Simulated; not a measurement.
# Formation energy of F_i in ScF₃

An F interstitial, placed in a void with 5 neighbours (F_i) in ScF₃ (R3̄c), in a supercell of 64 atoms. The total energies were computed with PBEsol. Zero on the horizontal axis is the valence edge.

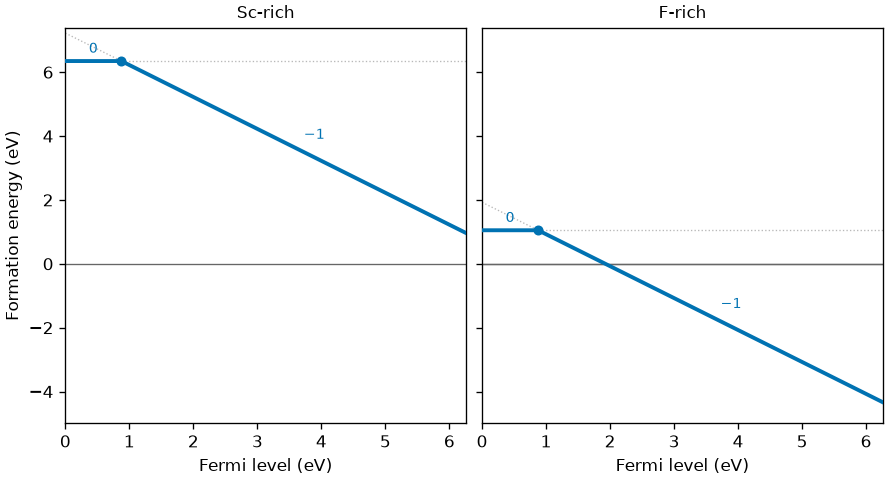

As the Fermi level rises through the gap, the lowest state goes 0 → −1. The transition level is ε(0/−1) = 0.88 eV, counted from the valence edge. Going from Sc-rich to F-rich conditions lowers all formation energies by 5.30 eV and leaves the transition levels where they are. Dotted lines continue the other charge states. Under F-rich conditions the energy falls below zero for some positions of the Fermi level, where the crystal would take up the defect by itself. Compounds other than the host aren't considered in these limits. Charge states from 0 to −1 were run. Only this site was run; in some charge states another one may be lower. PBEsol gives a gap of 6.26 eV, probably less than the measured one, and it can misplace deep levels by an eV or more. The host's structure is taken as given; whether ScF₃ has it at room conditions isn't tested.

Measured cost of this study's runs, whether or not they are used above, all on 4 threads of AMD EPYC 9R45 (Zen 5), shared host:

| run | level | formula | atoms | charge | k-mesh | cutoff | wall time |
| --- | --- | --- | --- | --- | --- | --- | --- |
| relaxation of atoms | PBEsol | Sc16F49 | 65 | -1 | 1×1×1 | 420 eV | 44 s |
| relaxation of atoms | PBEsol, spin-polarised | Sc16F49 | 65 | 0 | 1×1×1 | 420 eV | 89 s |
| relaxation of atoms and bands | PBEsol | ScF3 | 8 | 0 | 2×2×2 | 420 eV | 1.5 s |
| SCF, from a saved state | PBEsol | Sc16F49 | 65 | -1 | 2×2×2 | 420 eV | 21 s |
| SCF, from a saved state | PBEsol, spin-polarised | Sc16F49 | 65 | 0 | 2×2×2 | 420 eV | 97 s |
| SCF and fields at the nuclei, from a saved state | PBEsol, spin-polarised | Sc16F49 | 65 | 0 | 2×2×2 | 420 eV | 60 s |
| SCF and bands | PBEsol | ScF3 | 8 | 0 | 4×4×4 | 420 eV | 1.6 s |
| place-levels (post-processing) | PBEsol | Sc16F49 | 65 | 0 | – | – | 0.11 s |

Each time is that of one step. Some steps read the files of earlier runs, which need not all be listed here.
